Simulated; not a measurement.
## Field-gradient calculation, with input and output: In

System: In (R-3m, 3 atoms in the cell).
Method: DFT, PBE, all-electron PAW with datasets made for the crystal, scalar-relativistic, no spin polarisation.

The structure derives from a Materials Project entry. It belongs to a series of runs on one base structure; here: equal xx and yy strain of -3 %, crystal datasets. Figures and captions count atoms from 1; the log counts them from 0 in places.

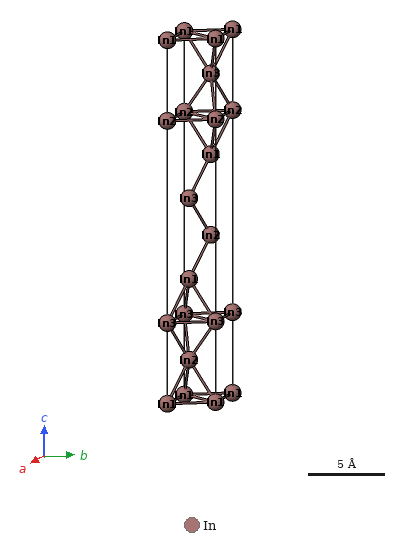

Figure 1. The input geometry (ball-and-stick view of the cell 3 times as large as that of the calculation, set on its symmetry axes, seen slightly off an axis; atoms are numbered from 1 in the order of the input).

The input
```yaml
crystal:
  lattice:
    - [1.6195477121, 0.9350463075, 8.20746325]
    - [-1.6195477121, 0.9350463075, 8.20746325]
    - [0.0, -1.8700926151, 8.20746325]
  atoms:
    - { symbol: In, position: [0.0, 0.0, 0.0] }
    - { symbol: In, position: [0.77801224, 0.77801224, 0.77801224] }
    - { symbol: In, position: [0.22198776, 0.22198776, 0.22198776] }
kpoints:
  mp_grid: { grid: [14, 14, 14] }
scf:
  occupations: { method: fermi_dirac, width: 0.05 }
hamiltonian:
  xc: pbe
  pseudopotentials: { kind: all_electron, datasets: crystal }
output:
  forces: true
  stress: true
  eigenvalues: true
  efg: { contact_densities: true }
```

Command:
```bash
dft run input.yaml --threads 1 --pin off --max-ram 6144MiB --backend cpu --events-out ev --progress --plain --runs-dir out
```

What the program printed
```
basis.fft_grid_basis auto: the FFT boxes are laid along the combinations [[1, 0, -1], [0, 1, -1], [0, 0, 1]] of the cell's own vectors, 3.239, 3.239 and 8.418 Å long. The dense box has 18×18×45 points. Along the cell's own vectors, as sized, it would have 45×45×45, 6.25 times as many. Of the 12 symmetry operations that the crystal satisfies within crystal.symmetry.tolerance (time reversal apart; of a slab, those that keep its plane) the dense box along the cell's own vectors carries 12, and the one as laid loses 8 of those. basis.fft_grid_basis: typed keeps the cell's own vectors: state it where this run's energies or levels are differenced outside the engine with another run's, or held beside a run that keeps those vectors.
hamiltonian.pseudopotentials.datasets: crystal makes datasets for this crystal and solves the spheres of its atoms anew in each pass: cutoff 260.0 eV, the density's 1040.0 eV; recipe a556e5a0c454.33, for an error of 0.50 meV an atom under PBE, 1.5 meV for the cell; an energy difference from a run of another recipe may be off by several times the error for the cell, under r2SCAN by more, where some 0.1 meV an atom stays at smaller errors; In in spheres of 1.376 Å, 13 of its electrons in bands
band count auto-derived: 25 (N_el = 39.0; filled up to band 20; 24 by the electrons, moments and atoms)
In: output.efg is read without spin–orbit coupling, which moves field gradients at and beside such atoms by some per cent and up to a factor of two; PAW files take it under magnetization.noncollinear and magnetization.spin_orbit
Engine: dft, x86_64-unknown-linux-gnu
Pseudopotentials: kind: all_electron
Pseudopotential: In, paw, valence charge 13, recommended cutoff 260 eV (normal), crystal/all_electron/pbe/scalar/gaussian/In, Koelling and Harmon's equation, gaussian nucleus
Functional definition: PBE
  parameter kappa = 0.804
  parameter beta = 0.06672455060314922
  exchange = pbe_x(kappa = kappa, mu = beta*pi^2/3)
  correlation = pbe_c(beta = beta)
Crystal: 3 atoms, lattice volume = 74.574 Å³
Basis set: ecut = 260 eV, 717 PW (Γ), FFT grids on a1−a3, a2−a3, a3, exchange–correlation on 36×36×90 points (8 copies of the dense FFT grid, shifted against one another)
Bands: 25, of which v1, the nominal top of the filled ones, is band 20 counted from 1 (19 counted from 0)
Symmetry: 12 space group operations
Space group: R-3m (ITA 166), of the structure as read, at distance tolerance 4.2e-5 Å
k-points: 288 of 2744
Non-local potential: In, projectors of the file, l = 0: 1, l = 1: 1, l = 2: 2
PAW form: soft (Blöchl's): semilocal exchange-correlation on the pseudo side does not see the compensation charge
PAW one-centre angular grid: In, 590 points (default); XC on its mesh's 1869 points in the sphere
Initial density: superposition of atomic densities (neutral atoms: chi_scale 0, normalization atom)
Initial wavefunctions: pseudopotential atomic-orbital guess
Functional: x = pbe(κ = 0.804, μ = 0.2195149727645171), c = pbe(β = 0.06672455060314922)
iter 1 solved again at ethr=7.11e-4 eV; its pass at ethr=1.00e-1 eV (dr2=2.77e-1 eV) is discarded
SCF iter   1: F=—  HF=-480137.917112 eV  |F-HF|=—  |Δ(HF+E_count)|=         —  Δρ=1.58e-2  dr2=2.63e-1  ethr=7.11e-4  ⟨swp⟩=3.5  Hψ=36409  notcnv=0
preconditioner: auto → Kerker (q_TF=auto, 2.449 Å⁻¹)  [metal: Δε(μ)=0.009 eV  Ē_g=15.509 eV  σ=0.050 eV  W_gap=0.05  n_scr=18 (ndim 8)  ℏωp=26.9 eV  f_vac=0.000  D(μ)=1.40/eV (n_scr^D=4)]
SCF iter   2: F=—  HF=-480137.840107 eV  |F-HF|=—  |Δ(HF+E_count)|=   7.70e-2  Δρ=1.04e-2  dr2=1.14e-1  ethr=6.75e-4  ⟨swp⟩=2.0  Hψ=13769  notcnv=0  defer=4
iter 3 solved again at ethr=1.71e-5 eV; its pass at ethr=2.93e-4 eV (dr2=6.65e-3 eV) is discarded
SCF iter   3: F=—  HF=-480137.800439 eV  |F-HF|=—  |Δ(HF+E_count)|=   3.97e-2  Δρ=2.56e-3  dr2=6.55e-3  ethr=1.71e-5  ⟨swp⟩=2.0  Hψ=27348  notcnv=0  defer=7
SCF iter   4: F=—  HF=-480137.800330 eV  |F-HF|=—  |Δ(HF+E_count)|=   1.09e-4  Δρ=1.33e-3  dr2=1.29e-3  ethr=1.68e-5  ⟨swp⟩=3.0  Hψ=16144  notcnv=0  defer=5
SCF iter   5: F=—  HF=-480137.801221 eV  |F-HF|=—  |Δ(HF+E_count)|=   8.92e-4  Δρ=2.95e-4  dr2=7.41e-5  ethr=3.30e-6  ⟨swp⟩=3.0  Hψ=19990  notcnv=0  defer=3
SCF iter   6: F=—  HF=-480137.801189 eV  |F-HF|=—  |Δ(HF+E_count)|=   3.20e-5  Δρ=1.21e-4  dr2=7.83e-6  ethr=1.90e-7  ⟨swp⟩=3.0  Hψ=17291  notcnv=0  defer=1
SCF iter   7: F=—  HF=-480137.801196 eV  |F-HF|=—  |Δ(HF+E_count)|=   6.66e-6  Δρ=2.73e-5  dr2=4.78e-7  ethr=2.01e-8  ⟨swp⟩=3.0  Hψ=17272  notcnv=0  defer=1
SCF iter   8: F=—  HF=-480137.801196 eV  |F-HF|=—  |Δ(HF+E_count)|=   4.06e-7  Δρ=1.02e-5  dr2=1.01e-7  ethr=1.22e-9  ⟨swp⟩=3.0  Hψ=14290  notcnv=0
SCF iter   9: F=-480137.801196 eV  HF=-480137.801196 eV  |F-HF|=1.75e-10  |Δ(HF+E_count)|=   3.34e-8  Δρ=2.25e-6  dr2=5.33e-9  ethr=2.59e-10  ⟨swp⟩=3.0  Hψ=14317  notcnv=0  defer=2
SCF 1 converged in 9 iterations: F = -480137.801196 eV  dr2 = 5.33e-9
  Residual-converged pass: ⟨swp⟩=2.5  Hψ=12945  notcnv=0  max |occ|·‖R‖ = 6.5e-6 eV (tolerance 6.5e-6 eV)  dr2=5.24e-9  dr2_onsite=6.08e-10  max |Δocc| = 1.4e-9
  greatest PAW one-centre occupation: 0.981 electrons in one spin orbital (limit 2), on the In atom at site 0 (counted from 0), in its partial waves of l = 2
SCF converged after 9 iterations
Free energy (F): -480137.801196 eV
Harris-Foulkes:  -480137.801196 eV  (|F-HF|=1.75e-10)
Internal energy: -480137.789666 eV  (E = F + TS)
E sigma→0 (E₀):  -480137.795431 eV
Entropy (-TS):   -0.011530 eV (-3.843 meV/atom)
Past the cutoff: the bands carry plane waves up to 1.75 times it, of which those up to 1.5 times it add -0.000258 eV an atom, each by itself; the spheres take 0.000475 eV an atom off the energy for waves past 1.75 times it
By the cutoff:   a pressure is off by up to 0.008 GPa (1.2 times the spheres' own share and the shells' term, over an atom's volume, and 0.004 GPa: a bound that held against runs at twice the plane waves)
Past the cutoffs: a stress includes 0.0004 GPa for waves and charges beyond them, in addition to the slope of what the spheres take
In the spheres:  the bands' charges fall short by 2.6e-6 e at most (sound up to 1e-3)
Fermi energy:    14.505660 eV
--- Per-component energies (eV) ---
  E_band       = 91.025971
  E_kinetic    = 315.163799
  E_local      = -2382.318680  (includes V_loc(G=0)·N_el)
  E_nonlocal   = 762.585864
  E_hartree    = 1154.775796
  E_xc         = -153.748106
  E_vxc        = -177.850520  (∫ρ·V_xc dr)
  E_paw        = -484187.708054  (= ΣΔE_a)
  E_vpaw       = -8701.418028  (= ΣTr[D̂ρ^β])
  E_ewald      = -3611.852332
  E_smearing   = -0.011530  (= −TS)
  E_closure    = 7965.312047  (closes the sum)
  Σ components = -480137.801196   (vs F -480137.801196, Δ=0.00e0)
  The terms above E_closure are by the made datasets' own strengths, without shells solved beside the bands.
--- Forces (eV/Å), atoms counted from 1 ---
  atom   1  In     0.00000000     0.00000000     0.00000000
  atom   2  In     0.00000000     0.00000000    -0.03176502
  atom   3  In     0.00000000    -0.00000000     0.03176502
  max |Σ_I F_I| component: 3.12e-31 eV/Å
--- Stress (GPa, compression-positive) ---
        4.786653       0.000000      -0.000000
        0.000000       4.786653       0.000000
       -0.000000       0.000000       4.685807
  P = ⅓ Tr σ = 4.7530 GPa (47.530 kbar)
--- PAW observables at the nuclei: V_zz in 10²¹ V/m², potentials from the cell's mean, atoms counted from 1 ---
  atom   1  In V_zz =    +0.894115   η = 0.0000   by run symmetry: allowed
            electrostatic potential = -7941.226400 V   contact ρ = 1133019.802343 e/Å³
  atom   2  In V_zz =    +0.287922   η = 0.0000   by run symmetry: allowed
            electrostatic potential = -7941.233133 V   contact ρ = 1133018.444690 e/Å³
  atom   3  In V_zz =    +0.287922   η = 0.0000   by run symmetry: allowed
            electrostatic potential = -7941.233133 V   contact ρ = 1133018.444690 e/Å³
--- Band table (eV; the first three rows and the last of 288) ---
  k-point 0: bands = ["-0.3161", "-0.3123", "-0.2744", "-0.2388", "-0.2388", "-0.2191", "-0.2191", "-0.2039", "-0.2039", "-0.0731", "-0.0731", "0.0650", "0.0650", "0.0707", "0.0707", "4.5442", "7.0144", "7.0415", "14.6055", "14.6278", "24.0734", "24.0734", "24.1508", "24.1508"]
  k-point 1: bands = ["-0.3078", "-0.3064", "-0.2691", "-0.2426", "-0.2222", "-0.2167", "-0.2039", "-0.2016", "-0.1880", "-0.0816", "-0.0786", "0.0461", "0.0647", "0.0647", "0.0713", "4.6511", "7.0166", "7.2564", "14.4886", "14.9504", "22.4983", "23.1555", "23.3418", "23.7749"]
  k-point 2: bands = ["-0.3177", "-0.3005", "-0.2551", "-0.2330", "-0.2166", "-0.1860", "-0.1784", "-0.1527", "-0.1449", "-0.1032", "-0.0882", "0.0112", "0.0403", "0.0640", "0.0727", "4.9745", "7.2239", "7.6999", "14.5693", "15.4796", "20.1546", "21.0842", "22.3125", "22.8224"]
  k-point 287: bands = ["-0.3366", "-0.2860", "-0.2784", "-0.2354", "-0.2354", "-0.2232", "-0.2232", "-0.2073", "-0.2073", "-0.0296", "-0.0296", "-0.0137", "-0.0137", "0.1100", "0.1100", "5.1452", "5.1666", "9.7295", "10.7293", "19.9196", "19.9650", "23.6501", "23.6501", "25.0343"]
```

Summary

- outcome: converged
- space group (tolerance 0.01 Å): R-3m (166)
- electrons in bands (core shells apart): 39
- free energy: −480137.8012 eV
- Fermi energy: 14.506 eV
- pressure: 4.75 GPa
- field gradient V_zz (10²¹ V/m²): In 0.89, In 0.29, In 0.29
- largest force (length of the vector): 0.032 eV/Å
- hardware: 1 thread of Intel Xeon (Sapphire Rapids), 64 GiB of memory available, shared host
- wall time: 48 s
- peak memory: 1.3 GiB

Remarks

The program warns: the field gradients leave out spin–orbit coupling.
